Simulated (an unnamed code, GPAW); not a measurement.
# Energy-loss spectra of CdI2 (model structure) at finite momentum

What would EELS show for CdI2 (model structure) at finite q? The structure is a model built here, which may or may not match a known phase. The cell is first relaxed with the unnamed code.

Calculated with GPAW 26.7.0; DFT, revPBE, plane-wave PAW (GPAW data sets), scalar-relativistic, RPA, finite momentum transfer.

### 1. Starting point

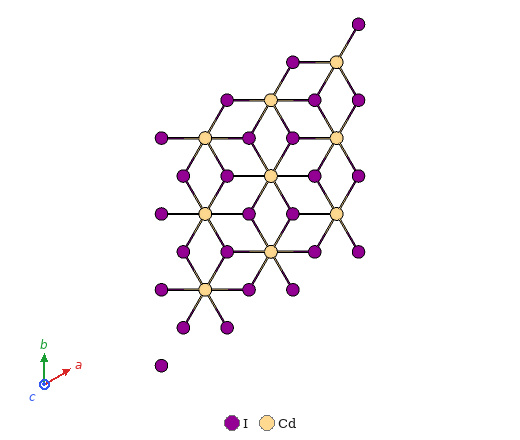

The starting structure, seen from above (iodine purple, cadmium orange). 3×3×1 cells are drawn. Bonds to atoms that aren't drawn are left out. Some periodic images of atoms are drawn too.

The cell holds 3 atoms: 2 I and 1 Cd. Its edges and angles: a = 4.302 Å, b = 4.302 Å, c = 30.578 Å, α = 90.0°, β = 90.0°, γ = 60.0°. All Br replaced by I in a single layer of CdBr2. Vacuum lies along c. The height across the vacuum is the one that the program set for its solve, not the one typed.

### 2. Relaxation

The structure was built or cut out here, so it is relaxed before any spectrum is computed.

This step: DFT, revPBE, plane-wave PAW, default files, scalar-relativistic, relaxation (unnamed code).

The input, input.yaml:

```yaml
crystal:
  lattice:
    - [4.3017968742, 0.0, 0.0]
    - [2.1508984371, 3.725465375, 0.0]
    - [0.0, 0.0, 19.11166667]
  atoms:
    - { symbol: I, position: [0.0, 0.0, 0.58865788] }
    - { symbol: I, position: [0.3333333333, 0.3333333333, 0.41134212] }
    - { symbol: Cd, position: [0.6666666667, 0.6666666667, 0.5] }
  periodic: [true, true, false]
kpoints:
  mp_grid: { grid: [6, 6, 1] }
scf:
  occupations: { method: fermi_dirac, width: 0.05 }
hamiltonian:
  xc: revpbe
output:
  forces: true
  stress: true
relax:
  f_tol: 0.02
  max_steps: 50
  cell: {}
```

Run with:

```sh
$ dft run input.yaml --threads 1 --pin off --max-ram 4096MiB --backend cpu --events-out ev --progress --plain --runs-dir out
```

Numbers of over 12 decimals in the logs are rounded to 6 here.

What it wrote:

```text
[...]
F+E_penalty+E_count = -23301.01046670 eV   max|allowed force component| = 1.849e-3 eV/Å   (the final SCF, on the basis selected at the relaxed cell)
  cell:  # Å, volume = 512.9108 Å³
    - [4.401026, 0, 0]
    - [2.200513, 3.811400, 0]
    - [0, 0, 30.577599]
  atoms:
    - { symbol: I, position: [-2.432030345286334e-19, 0, 0.368849] }
    - { symbol: I, position: [0.333333, 0.333333, 0.256173] }
    - { symbol: Cd, position: [0.666667, 0.666667, 0.312511] }
[key lines of the parts left out:]
SCF converged after 9 iterations
Free energy (F): -23301.010467 eV
Fermi energy:    -5.137646 eV
P = ½ c Tr σ = 0.0037 N/m
```

Run time: 31 s. Hardware: 1 thread of Arm Neoverse V2, shared host; peak memory 0.61 GiB.

With the open boundary the program solves in a cell lengthened to 30.6 Å along the normal; volumes below are of that cell.

Relaxation path:

```tsv
step	energy less that of the first step (eV)	largest force component (eV/Å)	volume (Å³)
1	0.0000	0.3185	490.04
2	-0.0244	0.1495	496.76
3	-0.0344	0.0292	502.67
4	-0.0375	0.0147	510.36
5	-0.0377	0.0018	512.91
6*	-0.0384	0.0018	512.91
```

Relaxation steps marked * repeat the geometry before them on a plane-wave basis chosen anew for their cell, so energy and pressure can jump there.

Forces are held to the 12 operations that the run works with; a distortion that breaks them can't arise in this run.

```tsv
cell as run	before	after	change
a (Å)	4.302	4.401	+2.3 %
b (Å)	4.302	4.401	+2.3 %
```

The atoms that moved most (Å, along periodic axes as changes of fractional coordinates times the final cell, across vacuum about the mean position):

```tsv
atom	dx	dy	dz	length
I1	0.000	0.000	0.028	0.028
I2	0.000	0.000	-0.028	0.028
```

Final coordinates:

```xyz
3
Lattice="4.4010 0.0000 0.0000 2.2005 3.8114 0.0000 0.0000 0.0000 30.5776" Properties=species:S:1:pos:R:3
I     0.0000    0.0000   11.2785
I     2.2005    1.2705    7.8332
Cd    4.4010    2.5409    9.5558
```

The relaxation ends with a largest force component of 0.0018 eV/Å.

### 3. Ground state

The self-consistent density comes first; it also tells whether there is a gap, which decides the occupations and the need for a Drude term.

This step: DFT, revPBE, plane-wave PAW (GPAW data sets), scalar-relativistic, ground state (GPAW 26.7.0).

The cell differs from the one that the last finished run ended in (c 30.578 → 19.112 Å).

The input, gs.py:

```python
from ase import Atoms
from ase.dft.bandgap import bandgap
from gpaw import GPAW, PW, FermiDirac

atoms = Atoms(['I', 'I', 'Cd'],
              cell=[[4.401025774111, 0.000000000029, 0.000000000000],
                    [2.200512887031, 3.811400123105, 0.000000000000],
                    [0.000000000000, 0.000000000000, 19.111666670000]],
              scaled_positions=[[1.000000000000, 1.000000000000, 0.590137095200],
                                [0.333333333333, 0.333333333333, 0.409862904800],
                                [0.666666666667, 0.666666666667, 0.500000000000]],
              pbc=[True, True, False])
atoms.calc = GPAW(mode=PW(500), xc='revPBE', kpts={'size': (6, 6, 1), 'gamma': True},
                  occupations=FermiDirac(0.05), maxiter=150, txt='gs.txt')
print('energy (eV)', atoms.get_potential_energy())
print('Fermi level (eV)', atoms.calc.get_fermi_level())
print('valence electrons', atoms.calc.get_number_of_electrons())
print('gap (eV)', bandgap(atoms.calc, output=None)[0])
print('direct gap (eV)', bandgap(atoms.calc, direct=True, output=None)[0])
atoms.calc.write('gs.gpw')
```

Run with:

```sh
$ OMP_NUM_THREADS=1 python gs.py
```

What it wrote:

```text
__  _  _
 | _ |_)|_||  |
 |__||  | ||/\| - 26.7.0

Versions:
  Python: 3.12.14
  ASE:    3.29.0
  Numpy:  2.5.5
  Scipy:  1.18.1
  Libxc:  7.0.0

Input parameters:
  mode=PW(ecut=500.0),
  kpts=MonkhorstPack(size=(6, 6, 1), gamma=True),
  maxiter=150,
  occupations=Occupations(name='fermi-dirac', width=0.05, fixmagmom=False),
  xc=XC(name='revPBE')

Diagonalizing LCAO Hamiltonian
Converting LCAO to pw mode

[...]
|         15 |         2.934 |     0.000 |
|         16 |         2.934 |     0.000 |

Gap: 2.552 eV
Transition (v -> c):
  (s=0, k=1, n=12, [0.17, 0.17, 0.00]) -> (s=0, k=6, n=13, [0.50, 0.50, 0.00])
Direct/indirect transitions are different
Direct gap: 2.684 eV
Transition at: (s=0, k=6, n=12, [0.50, 0.50, 0.00])
vacuum-level: 3.070  # V

--- standard output ---
energy (eV) -4.982219
Fermi level (eV) -1.889987
valence electrons 26.0
gap (eV) 2.551972
direct gap (eV) 2.684275
[key lines of the parts left out:]
Converged in 9 steps
Free energy:      -4.982219
dipole moment: (-32.528650, -18.780425, 0.000122)  # |e|*Ang
```

This step gave:

| Quantity | Value |
| --- | --- |
| energy | -4.982 eV |
| Fermi energy | -1.890 eV |
| gap on the k-mesh | 2.552 eV |
| direct gap on the mesh | 2.684 eV |
| electrons | 26 |

There is a gap, 2.55 eV on this mesh (points off the mesh can give less).

### 4. Bands for the response

At the fixed density, many empty bands are solved on the mesh of the response, since the spectrum sums over them.

This step: DFT, revPBE, plane-wave PAW (GPAW data sets), scalar-relativistic, bands at fixed density (GPAW 26.7.0).

The input, nscf.py:

```python
from ase.dft.bandgap import bandgap
from gpaw import GPAW, FermiDirac

calc = GPAW('gs.gpw').fixed_density(kpts={'size': (18, 18, 1), 'gamma': True}, nbands=66, convergence={'bands': 60},
                                    occupations=FermiDirac(0.001), txt='nscf.txt')
print('gap (eV)', bandgap(calc, output=None)[0])
print('direct gap (eV)', bandgap(calc, direct=True, output=None)[0])
print('top band over the Fermi level (eV)', min(calc.get_eigenvalues(kpt=k)[59] for k in range(len(calc.get_ibz_k_points()))) - calc.get_fermi_level())
calc.write('full.gpw', mode='all')
```

Run with:

```sh
$ OMP_NUM_THREADS=1 python nscf.py
```

What it wrote:

```text
Diagonalizing LCAO Hamiltonian
Converting LCAO to pw mode
convergence criteria:
- Maximum integral of absolute [eigenst]ate change: 4e-08 eV^2 / valence electron
maximum number of iterations: 150

SCF iterations
|iter     |      energy | eigst |  dens |
|iter:   1||             | +3.68 |       |
|iter:   2||             | +2.23 |       |
|iter:   3||             | +1.23 |       |
[...]
|iter:  15||             | -6.88 |       |
|iter:  16||             | -7.30 |       |
|iter:  17||             | -7.61c|       |
SCF steps: 17
  __  _  _
 | _ |_)|_||  |
 |__||  | ||/\| - 26.7.0

Versions:
  Python: 3.12.14
  ASE:    3.29.0
  Numpy:  2.5.5
  Scipy:  1.18.1
  Libxc:  7.0.0

Input parameters:
  mode=PW(ecut=500.0),
  convergence={'bands': 60},
  gpts=array([ 24,  24, 100]),
  kpts=MonkhorstPack(size=(18, 18, 1), gamma=True),
  maxiter=150,
  nbands=66,
  occupations=Occupations(name='fermi-dirac', width=0.001, fixmagmom=False),
  parallel={},
  xc=XC(name='revPBE')

--- standard output ---
gap (eV) 2.546142
direct gap (eV) 2.684275
top band over the Fermi level (eV) 16.560268
```

Numbers from this step:

| Property | Result |
| --- | --- |
| gap on the k-mesh | 2.546 eV |

### 5. Loss at finite momentum

At finite momentum transfer the loss function −Im 1/ε shows plasmons and single-particle transitions.

This step: DFT, revPBE, plane-wave PAW (GPAW data sets), scalar-relativistic, RPA, finite momentum transfer (GPAW 26.7.0).

The input, eels.py:

```python
import numpy as np
from gpaw.response.df import DielectricFunction

df = DielectricFunction('full.gpw', frequencies={'type': 'nonlinear', 'domega0': 0.03, 'omega2': 8},
                        ecut=50,
                        eta=0.2,
                        nbands=60,
                        truncation='2D',
                        txt='df.txt')
for i, q_c in enumerate([[0.0555555556, 0.0555555556, 0.0000000000], [0.1666666667, 0.1666666667, 0.0000000000], [0.3333333333, 0.3333333333, 0.0000000000], [0.5000000000, 0.5000000000, 0.0000000000], [0.7777777778, 0.7777777778, 0.0000000000], [1.0000000000, 1.0000000000, 0.0000000000]]):
    df.get_eels_spectrum(xc='RPA', q_c=np.array(q_c), filename=f'eels_{i}.csv')
```

Run with:

```sh
$ OMP_NUM_THREADS=1 python eels.py
```

What it wrote:

```text
Using integrator: PointIntegrator
NonLinearFrequencyDescriptor(from 0.000 to 31.481 eV, 400 points)
Nonperiodic BCs:  [False False  True]
Using integrator: PointIntegrator
NonLinearFrequencyDescriptor(from 0.000 to 31.481 eV, 400 points)
Nonperiodic BCs:  [False False  True]

Calculating chi0 body with:
    Ground state adapter containing:
    Number of spins: 1
    Number of kpoints: 324
    Number of irreducible kpoints: 37
    Number of completely occupied states: 13
    Number of partially occupied states: 13

    Linear response parametrization:
    q_c: [0.0555555556, 0.0555555556, 0.0]
    Number of frequency points: 400
    Planewave cutoff: 50.0
    Number of bands: 60
    Number of planewaves: 273
    Broadening (eta): 0.2

Integrating chi0 body.

Symmetries of q_c:
    Direct symmetries (Uq -> q): 2
    Indirect symmetries (TUq -> q): 0
In total 2 allowed symmetries.

171 groups of equivalent kpoints. 47.222222% reduction.

Integral kind: spectral function
```

Numbers from this step:

```
centre of weight of the strongest loss peak in the window : 8.795 eV
```

The loss function −Im 1/ε(q,E) has structure finer than the step of the table below, so its rows give means over 1 eV, whole bins alone (the curve runs from 0 to 16.5 eV). Peaks (eV: height): q = 0.09 Å⁻¹ 5.9: 0.770, 7.7: 1.02, 9.1: 1.03; q = 0.27 Å⁻¹ 12.0: 0.594; q = 0.55 Å⁻¹ 8.0: 0.275; q = 1.28 Å⁻¹ 10.2: 0.147.

The momentum lies along (0.87, 0.50, 0.00); shown as far as the bands summed reach, 17 eV; for a sheet the height is as the program scales it. The loss function −Im 1/ε(q,E) by energy loss; means over each step:

```tsv
energy loss (eV)	q = 0.09 Å⁻¹	q = 0.27 Å⁻¹	q = 0.55 Å⁻¹	q = 0.82 Å⁻¹	q = 1.28 Å⁻¹
1	0.00624	0.00252	0.00150	0.00106	5.9e-4
2	0.0178	0.00668	0.00399	0.00295	0.00157
3	0.0965	0.0312	0.0184	0.0146	0.00771
4	0.330	0.109	0.0699	0.0518	0.0220
5	0.394	0.150	0.0910	0.0534	0.0207
6	0.675	0.212	0.0805	0.0564	0.0321
7	0.787	0.287	0.144	0.0957	0.0654
8	0.947	0.441	0.250	0.137	0.0814
9	0.990	0.452	0.213	0.157	0.0960
10	0.858	0.498	0.269	0.180	0.141
11	0.742	0.566	0.302	0.204	0.117
12	0.598	0.580	0.349	0.201	0.113
13	0.497	0.517	0.352	0.210	0.124
14	0.435	0.463	0.349	0.232	0.145
15	0.386	0.464	0.368	0.250	0.166
16	0.317	0.397	0.385	0.302	0.168
```

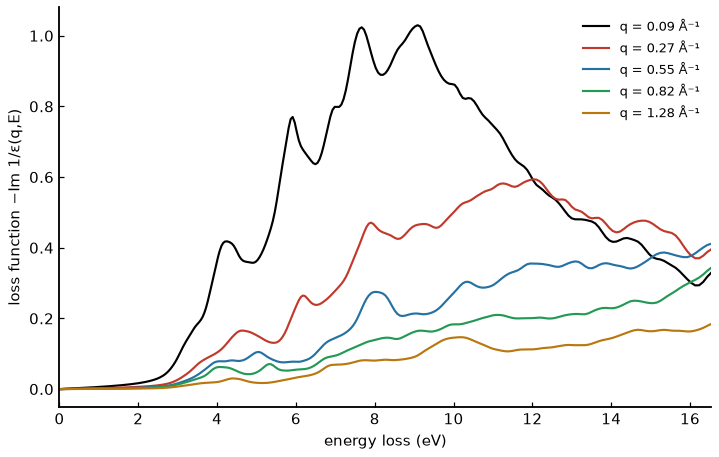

Loss function −Im 1/ε(q,E) against energy loss.

### 6. Summary of results

- centre of weight of the strongest loss peak in the window (loss at finite momentum, q = 0.09 per Å): 8.79 eV

**Reading.** At q = 0.09 Å⁻¹ the loss function has distinct maxima near 4.2 eV, 5.9 eV, 7.7 eV and 9.1 eV. Heights and fine structure depend on the k-mesh and the broadening typed. Spin-orbit coupling is left out although heavy atoms are present. The window ends at 17 eV, and stronger loss can lie above it. Excitons are missing, and the revPBE gap sets the onset of loss too low as a rule.

[Machine, clock and banner lines and Python warnings are left out of the logs.]

[Logs are printed without paths, hosts, clocks, repeated set-up lines and the standing remarks that a program may print on its own settings, such as how far it seeks lower states.]

[Hosts, paths, dates, database ids (printed as entryN), source tags and the programs' standing remarks are cut or masked in the printed files.]
